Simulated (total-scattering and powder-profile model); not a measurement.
# The size of a Sr₅Cd₃ particle from small-angle scattering

A sphere 1.6 nm across, with 58 atoms, was cut from crystalline Sr₅Cd₃, and its scattering of X-rays was summed over all pairs of atoms. It lies in vacuum.

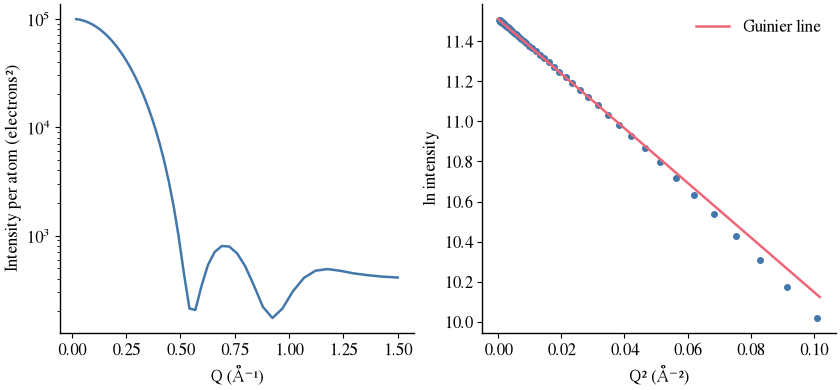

At small Q the intensity follows exp(−Q²R_g²/3). The slope of ln I against Q² is −13.6 Å², so R_g = √(3 × 13.6) = 6.4 Å; the atoms' positions give 6.3 Å. For a smooth sphere R_g = √(3/5) R, 6.2 Å for the radius of 8 Å. The first minimum, at 0.56 Å⁻¹, tells the size too: a sphere has it where QR = 4.49, so R = 8.1 Å.

Values given without a source come from calculations.

Measured cost of a run of the study that this comes from (pymatgen, X-ray powder pattern, Sr5Cd3): 2.1 s on 1 thread of Arm Neoverse N1, shared host.
